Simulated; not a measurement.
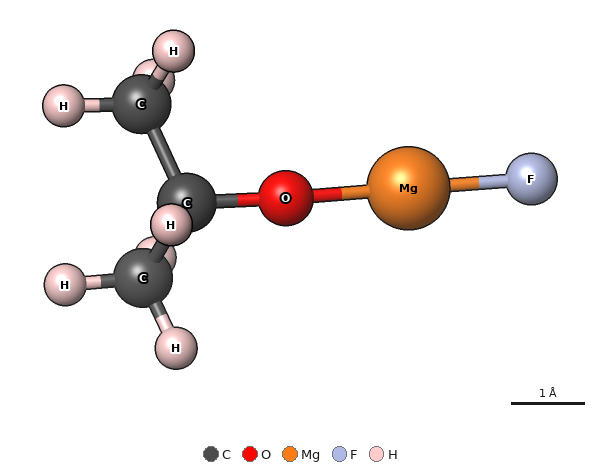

Fig. 1: The structure as given in the input (ball-and-stick view, seen at a tilt). Sticks mark near contacts. Bond lengths as drawn: C–C 1.52 Å, C–H 1.09 to 1.10 Å, C–O 1.38 Å, F–Mg 1.75 Å and Mg–O 1.75 Å.

**Run report: C3H7FMgO, molecular dynamics (part 1 of 2)**

C3H7FMgO, computed with RKS r2SCAN/6-31G*.

The geometry comes from this level: PBE0-D4/def2-TZVP.

**Input file**
```yaml
crystal:
  periodic: [false, false, false]
  atoms:
    - {symbol: C, position_ang: [-0.733738, -0.443691, 1.262164]}
    - {symbol: C, position_ang: [0.383873, 0.093870, 0.383243]}
    - {symbol: C, position_ang: [1.065921, -1.023630, -0.389126]}
    - {symbol: O, position_ang: [-0.100391, 1.059036, -0.483520]}
    - {symbol: Mg, position_ang: [-0.833058, 2.136895, -1.657634]}
    - {symbol: F, position_ang: [-1.545828, 3.237294, -2.818187]}
    - {symbol: H, position_ang: [-0.357436, -1.172342, 1.985137]}
    - {symbol: H, position_ang: [-1.493871, -0.933276, 0.645449]}
    - {symbol: H, position_ang: [-1.209862, 0.371094, 1.812290]}
    - {symbol: H, position_ang: [1.137587, 0.555622, 1.042536]}
    - {symbol: H, position_ang: [0.343332, -1.525367, -1.040245]}
    - {symbol: H, position_ang: [1.495963, -1.769591, 0.284545]}
    - {symbol: H, position_ang: [1.867908, -0.620711, -1.011753]}
basis:
  gaussian: {orbitals: "6-31G*"}
hamiltonian: {xc: {name: r2SCAN}}
md: {timestep: 2 fs, n_steps: 50, ensemble: nve, temperature: 1000, initial_velocities: maxwell_boltzmann, seed: 172}
```

Hardware: 4 threads of Arm Neoverse V1, 23 GiB of memory available, shared host.

Launch command:
```bash
dft run in.yaml --threads 4 --pin off --events-out ev --progress --plain --max-ram 11315MiB
```

**Output**
```
Functional definition: r2SCAN
  name "r2SCAN"
  cite "Furness, Kaplan, Ning, Perdew & Sun, J. Phys. Chem. Lett. 11, 8208 (2020) doi:10.1021/acs.jpclett.0c02405"
  cite "Furness, Kaplan, Ning, Perdew & Sun, J. Phys. Chem. Lett. 11, 9248 (2020) doi:10.1021/acs.jpclett.0c03077"
  parent r2scan
  parameter k0 = 0.174
  parameter k1 = 0.065
  parameter a1 = 4.9479
  exchange = r2scan_x(k0 = k0, k1 = k1, a1 = a1)
  correlation = r2scan_c
1282 factors; their error is unknown
mean field evaluation 1: about -13417.8036 eV, gradient 8.1e1 eV
mean field evaluation 2: about -13356.2103 eV, gradient 1.8e2 eV
mean field evaluation 4: about -13430.8467 eV, gradient 1.1e1 eV
mean field evaluation 8: about -13431.0790 eV, gradient 1.4e-1 eV
mean field evaluation 16: about -13430.9875 eV, gradient 3.1e-4 eV
mean field -13430.98749548 eV, -493.5796866087 hartree, gradient 1.2e-5 eV, S^2 0.000000; 0 other end points of the search recorded, 0 dependent functions left out
the calculation of the forces begins
reference -13430.98751394 eV, -493.5796872868 hartree; 27, 27 occupied and 81, 81 virtual orbitals, 1282 factors
md step     0: t =     0.00 fs  T =  1000.0 K  F+E_penalty+E_count = -13430.98749548 eV  E_kin = 1.421860 eV  conserved = -13429.56563550 eV  (29 SCF iters)
these checks for a lower state are left out or cut short: starts, cluster_reference, orbital_swaps, neighbouring_geometries, increment
1282 factors; their error is unknown
mean field -13430.24483738 eV, -493.5523944269 hartree, gradient 1.2e-5 eV, S^2 0.000000; 0 other end points of the search recorded, 0 dependent functions left out
the calculation of the forces begins
reference -13430.24485581 eV, -493.5523951041 hartree; 27, 27 occupied and 81, 81 virtual orbitals, 1282 factors
md step     1: t =     2.00 fs  T =   639.5 K  F+E_penalty+E_count = -13430.24483738 eV  E_kin = 0.909288 eV  conserved = -13429.33554922 eV  (30 SCF iters)
[... from here on the SCF iterations and repeated set-up lines of each step are left out, up to the last step ...]
md step     2: t =     4.00 fs  T =   548.2 K  F+E_penalty+E_count = -13430.26678131 eV  E_kin = 0.779427 eV  conserved = -13429.48735398 eV  (30 SCF iters)
md step     3: t =     6.00 fs  T =   365.0 K  F+E_penalty+E_count = -13429.94596499 eV  E_kin = 0.518957 eV  conserved = -13429.42700819 eV  (29 SCF iters)
md step     4: t =     8.00 fs  T =   368.9 K  F+E_penalty+E_count = -13429.92021653 eV  E_kin = 0.524494 eV  conserved = -13429.39572205 eV  (30 SCF iters)
md step     5: t =    10.00 fs  T =   757.5 K  F+E_penalty+E_count = -13430.57051525 eV  E_kin = 1.077116 eV  conserved = -13429.49339906 eV  (29 SCF iters)
md step     6: t =    12.00 fs  T =   754.0 K  F+E_penalty+E_count = -13430.59184456 eV  E_kin = 1.072145 eV  conserved = -13429.51969967 eV  (30 SCF iters)
md step     7: t =    14.00 fs  T =   486.8 K  F+E_penalty+E_count = -13430.10195333 eV  E_kin = 0.692149 eV  conserved = -13429.40980398 eV  (31 SCF iters)
md step     8: t =    16.00 fs  T =   419.0 K  F+E_penalty+E_count = -13430.02623754 eV  E_kin = 0.595731 eV  conserved = -13429.43050639 eV  (30 SCF iters)
md step     9: t =    18.00 fs  T =   202.3 K  F+E_penalty+E_count = -13429.64520204 eV  E_kin = 0.287600 eV  conserved = -13429.35760193 eV  (31 SCF iters)
md step    10: t =    20.00 fs  T =   416.8 K  F+E_penalty+E_count = -13430.00061298 eV  E_kin = 0.592605 eV  conserved = -13429.40800829 eV  (31 SCF iters)
md step    11: t =    22.00 fs  T =   721.9 K  F+E_penalty+E_count = -13430.50011347 eV  E_kin = 1.026388 eV  conserved = -13429.47372521 eV  (30 SCF iters)
md step    12: t =    24.00 fs  T =   522.2 K  F+E_penalty+E_count = -13430.11547597 eV  E_kin = 0.742428 eV  conserved = -13429.37304801 eV  (30 SCF iters)
md step    13: t =    26.00 fs  T =   452.9 K  F+E_penalty+E_count = -13430.14687736 eV  E_kin = 0.643971 eV  conserved = -13429.50290685 eV  (30 SCF iters)
md step    14: t =    28.00 fs  T =   296.8 K  F+E_penalty+E_count = -13429.85212752 eV  E_kin = 0.421953 eV  conserved = -13429.43017496 eV  (30 SCF iters)
md step    15: t =    30.00 fs  T =   276.3 K  F+E_penalty+E_count = -13429.81886861 eV  E_kin = 0.392896 eV  conserved = -13429.42597234 eV  (30 SCF iters)
md step    16: t =    32.00 fs  T =   558.1 K  F+E_penalty+E_count = -13430.24305807 eV  E_kin = 0.793579 eV  conserved = -13429.44947932 eV  (31 SCF iters)
md step    17: t =    34.00 fs  T =   719.4 K  F+E_penalty+E_count = -13430.55116102 eV  E_kin = 1.022862 eV  conserved = -13429.52829889 eV  (30 SCF iters)
md step    18: t =    36.00 fs  T =   562.9 K  F+E_penalty+E_count = -13430.17123261 eV  E_kin = 0.800336 eV  conserved = -13429.37089656 eV  (31 SCF iters)
md step    19: t =    38.00 fs  T =   563.0 K  F+E_penalty+E_count = -13430.26302954 eV  E_kin = 0.800532 eV  conserved = -13429.46249732 eV  (50 SCF iters)
md step    20: t =    40.00 fs  T =   382.2 K  F+E_penalty+E_count = -13429.94729567 eV  E_kin = 0.543409 eV  conserved = -13429.40388648 eV  (30 SCF iters)
md step    21: t =    42.00 fs  T =   426.2 K  F+E_penalty+E_count = -13429.98672533 eV  E_kin = 0.605964 eV  conserved = -13429.38076122 eV  (31 SCF iters)
md step    22: t =    44.00 fs  T =   716.4 K  F+E_penalty+E_count = -13430.50570838 eV  E_kin = 1.018627 eV  conserved = -13429.48708130 eV  (30 SCF iters)
md step    23: t =    46.00 fs  T =   606.4 K  F+E_penalty+E_count = -13430.26788879 eV  E_kin = 0.862146 eV  conserved = -13429.40574327 eV  (30 SCF iters)
md step    24: t =    48.00 fs  T =   595.1 K  F+E_penalty+E_count = -13430.34745592 eV  E_kin = 0.846201 eV  conserved = -13429.50125503 eV  (30 SCF iters)
md step    25: t =    50.00 fs  T =   561.0 K  F+E_penalty+E_count = -13430.26516633 eV  E_kin = 0.797603 eV  conserved = -13429.46756294 eV  (29 SCF iters)
md step    26: t =    52.00 fs  T =   382.7 K  F+E_penalty+E_count = -13429.96652462 eV  E_kin = 0.544191 eV  conserved = -13429.42233380 eV  (30 SCF iters)
md step    27: t =    54.00 fs  T =   488.3 K  F+E_penalty+E_count = -13430.16199732 eV  E_kin = 0.694245 eV  conserved = -13429.46775274 eV  (31 SCF iters)
md step    28: t =    56.00 fs  T =   590.8 K  F+E_penalty+E_count = -13430.35151055 eV  E_kin = 0.840063 eV  conserved = -13429.51144752 eV  (30 SCF iters)
md step    29: t =    58.00 fs  T =   481.4 K  F+E_penalty+E_count = -13430.04260875 eV  E_kin = 0.684468 eV  conserved = -13429.35814092 eV  (30 SCF iters)
md step    30: t =    60.00 fs  T =   681.0 K  F+E_penalty+E_count = -13430.46429754 eV  E_kin = 0.968235 eV  conserved = -13429.49606300 eV  (30 SCF iters)
md step    31: t =    62.00 fs  T =   508.7 K  F+E_penalty+E_count = -13430.15632685 eV  E_kin = 0.723358 eV  conserved = -13429.43296930 eV  (30 SCF iters)
md step    32: t =    64.00 fs  T =   425.6 K  F+E_penalty+E_count = -13430.02767830 eV  E_kin = 0.605185 eV  conserved = -13429.42249365 eV  (30 SCF iters)
md step    33: t =    66.00 fs  T =   542.6 K  F+E_penalty+E_count = -13430.24058895 eV  E_kin = 0.771473 eV  conserved = -13429.46911627 eV  (30 SCF iters)
md step    34: t =    68.00 fs  T =   368.8 K  F+E_penalty+E_count = -13429.95536380 eV  E_kin = 0.524433 eV  conserved = -13429.43093129 eV  (30 SCF iters)
md step    35: t =    70.00 fs  T =   518.8 K  F+E_penalty+E_count = -13430.25253443 eV  E_kin = 0.737643 eV  conserved = -13429.51489101 eV  (30 SCF iters)
md step    36: t =    72.00 fs  T =   636.2 K  F+E_penalty+E_count = -13430.42076957 eV  E_kin = 0.904626 eV  conserved = -13429.51614322 eV  (30 SCF iters)
md step    37: t =    74.00 fs  T =   437.4 K  F+E_penalty+E_count = -13430.03719318 eV  E_kin = 0.621969 eV  conserved = -13429.41522445 eV  (29 SCF iters)
md step    38: t =    76.00 fs  T =   504.6 K  F+E_penalty+E_count = -13430.19432737 eV  E_kin = 0.717407 eV  conserved = -13429.47692050 eV  (31 SCF iters)
md step    39: t =    78.00 fs  T =   478.7 K  F+E_penalty+E_count = -13430.18128658 eV  E_kin = 0.680588 eV  conserved = -13429.50069900 eV  (30 SCF iters)
md step    40: t =    80.00 fs  T =   340.2 K  F+E_penalty+E_count = -13429.82772678 eV  E_kin = 0.483666 eV  conserved = -13429.34406107 eV  (31 SCF iters)
md step    41: t =    82.00 fs  T =   600.0 K  F+E_penalty+E_count = -13430.39838197 eV  E_kin = 0.853112 eV  conserved = -13429.54527009 eV  (30 SCF iters)
md step    42: t =    84.00 fs  T =   510.5 K  F+E_penalty+E_count = -13430.14411219 eV  E_kin = 0.725926 eV  conserved = -13429.41818667 eV  (30 SCF iters)
md step    43: t =    86.00 fs  T =   492.1 K  F+E_penalty+E_count = -13430.16779819 eV  E_kin = 0.699763 eV  conserved = -13429.46803504 eV  (30 SCF iters)
md step    44: t =    88.00 fs  T =   488.7 K  F+E_penalty+E_count = -13430.14697720 eV  E_kin = 0.694796 eV  conserved = -13429.45218129 eV  (31 SCF iters)
md step    45: t =    90.00 fs  T =   392.1 K  F+E_penalty+E_count = -13430.05973715 eV  E_kin = 0.557478 eV  conserved = -13429.50225913 eV  (31 SCF iters)
md step    46: t =    92.00 fs  T =   381.2 K  F+E_penalty+E_count = -13429.96292724 eV  E_kin = 0.541969 eV  conserved = -13429.42095796 eV  (31 SCF iters)
md step    47: t =    94.00 fs  T =   568.6 K  F+E_penalty+E_count = -13430.22158391 eV  E_kin = 0.808484 eV  conserved = -13429.41309993 eV  (30 SCF iters)
md step    48: t =    96.00 fs  T =   554.7 K  F+E_penalty+E_count = -13430.22201973 eV  E_kin = 0.788636 eV  conserved = -13429.43338395 eV  (30 SCF iters)
md step    49: t =    98.00 fs  T =   531.4 K  F+E_penalty+E_count = -13430.14894121 eV  E_kin = 0.755564 eV  conserved = -13429.39337687 eV  (30 SCF iters)
these checks for a lower state are left out or cut short: starts, cluster_reference, orbital_swaps, neighbouring_geometries, increment
1282 factors; their error is unknown
mean field -13430.31382553 eV, -493.5549296947 hartree, gradient 1.4e-5 eV, S^2 0.000000; 0 other end points of the search recorded, 0 dependent functions left out
the calculation of the forces begins
reference -13430.31384401 eV, -493.5549303737 hartree; 27, 27 occupied and 81, 81 virtual orbitals, 1282 factors
1282 factors; their error is unknown
mean field evaluation 416: about -13430.3138 eV, gradient 5.6e-2 eV
mean field -13430.31382553 eV, -493.5549296947 hartree, gradient 1.2e-5 eV, S^2 0.000000; 1 other end points of the search recorded, 0 dependent functions left out
the calculation of the forces begins
reference -13430.31384401 eV, -493.5549303737 hartree; 27, 27 occupied and 81, 81 virtual orbitals, 1282 factors
md step    50: t =   100.00 fs  T =   607.9 K  F+E_penalty+E_count = -13430.31382553 eV  E_kin = 0.864324 eV  conserved = -13429.44950138 eV  (51 SCF iters)
```

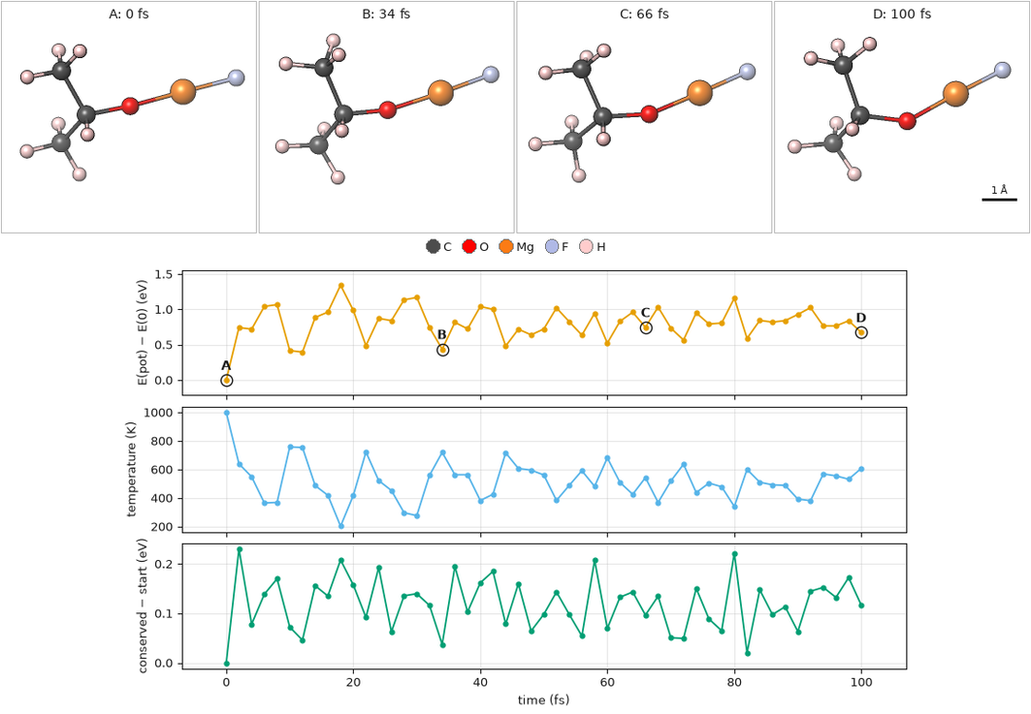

Fig. 2: Frames of the molecular dynamics (ball-and-stick, seen at a tilt) above the curves, on which the letters mark them. The trajectory kept here has 51 frames over 100 fs. The temperature starts at 1000 K, ranges from 202 to 1000 K and averages 503 K over the second half. The potential energy ends 0.674 eV above its first value. The conserved quantity stays within 0.23 eV. After an unweighted best fit of the last frame on the first, the root-mean-square displacement is 0.29 Å, and F6 has moved furthest (0.54 Å).

```
Total energy: -13430.31384401 eV, -493.5549303737 hartree
Atom 0 at    -0.988282    -0.322584     1.037369 Å, force    -1.196536     1.663833     0.312040 eV/Å
Atom 1 at     0.370531     0.080584     0.366405 Å, force     0.346518    -0.117803     1.282799 eV/Å
Atom 2 at     1.047246    -1.091901    -0.417637 Å, force    -0.464654     0.174286     2.189579 eV/Å
Atom 3 at     0.330836     1.208591    -0.505123 Å, force    -0.449075    -1.005595     0.961975 eV/Å
Atom 4 at    -0.751108     2.167285    -1.566560 Å, force    -0.258750     0.100296    -0.276120 eV/Å
Atom 5 at    -1.749966     3.030263    -2.725755 Å, force     0.205033    -0.116913     0.237944 eV/Å
Atom 6 at    -0.979040    -0.953712     1.942198 Å, force     0.898580     0.268598     0.004496 eV/Å
Atom 7 at    -1.714942    -0.867767     0.447458 Å, force    -0.054671    -0.202938    -1.131989 eV/Å
Atom 8 at    -1.572681     0.620898     1.347765 Å, force     0.967611    -0.981007    -0.266467 eV/Å
Atom 9 at     1.002022     0.335668     1.295999 Å, force    -0.298697    -0.081182    -1.307720 eV/Å
Atom 10 at     0.282717    -1.421301    -1.142064 Å, force     0.489822    -0.329972    -0.001832 eV/Å
Atom 11 at     1.344270    -1.949690     0.365037 Å, force    -0.350364     1.708877    -2.068360 eV/Å
Atom 12 at     1.862944    -0.534389    -0.914684 Å, force     0.165183    -1.080481     0.063655 eV/Å
Dipole moment:     0.041677    -0.108723     0.240886 e Å
```

**Trajectory as extended XYZ (Å, eV, eV/Å), 16 of the 51 frames kept, from step=0 to step=50**
```
13
Properties=species:S:1:pos:R:3:forces:R:3 step=0 time_fs=0.0 energy=-13430.98749 temperature=1000.0
C    -0.7337   -0.4437    1.2622   -0.0741  -0.0403   0.0632
C     0.3839    0.0939    0.3832    0.1206  -0.0149   0.1367
C     1.0659   -1.0236   -0.3891    0.0484  -0.0799  -0.0490
O    -0.1004    1.0590   -0.4835   -0.0209   0.0857  -0.0533
Mg   -0.8331    2.1369   -1.6576   -0.2051   0.2765  -0.3199
F    -1.5458    3.2373   -2.8182    0.0877  -0.1307   0.1411
H    -0.3574   -1.1723    1.9851    0.0458  -0.1077   0.1077
H    -1.4939   -0.9333    0.6454   -0.1054  -0.0572  -0.0918
H    -1.2099    0.3711    1.8123   -0.0748   0.1182   0.0658
H     1.1376    0.5556    1.0425    0.1126   0.0609   0.1011
H     0.3433   -1.5254   -1.0402   -0.1027  -0.0578  -0.0945
H     1.4960   -1.7696    0.2845    0.0646  -0.1136   0.0907
H     1.8679   -0.6207   -1.0118    0.1033   0.0608  -0.0978
13
Properties=species:S:1:pos:R:3:forces:R:3 step=3 time_fs=6.0 energy=-13429.94597 temperature=365.0
C    -0.7343   -0.4155    1.2869   -3.5457  -0.4513   0.2548
C     0.3486    0.0553    0.3795    2.6416   1.8791   2.4863
C     1.0822   -1.0364   -0.4161    0.9456   1.4936   1.0864
O    -0.0621    1.0421   -0.5144   -0.0666  -0.4003   0.6030
Mg   -0.8280    2.1561   -1.6525    0.0590  -0.1649   0.1422
F    -1.5581    3.2115   -2.8107   -0.1090   0.1876  -0.1808
H    -0.5610   -1.2267    2.0095    0.7177   0.0783  -0.3051
H    -1.6282   -0.7468    0.7130    0.4091  -0.4980  -0.4106
H    -1.2909    0.3571    1.8705    1.1473   0.2943  -0.1329
H     1.0913    0.5429    1.2571   -0.8906  -0.8198  -2.3508
H     0.3048   -1.2342   -1.1805    0.6636  -1.5501   0.2970
H     1.7037   -1.7084    0.2779   -1.8055  -0.1973  -1.1766
H     1.8974   -0.5100   -0.9309   -0.1666   0.1488  -0.3130
```

Time and hardware: the run behind this (13 atoms in its input) took 2 min of wall time on 4 threads of Arm Neoverse V1. The machine was shared with other jobs. The program was a development build.
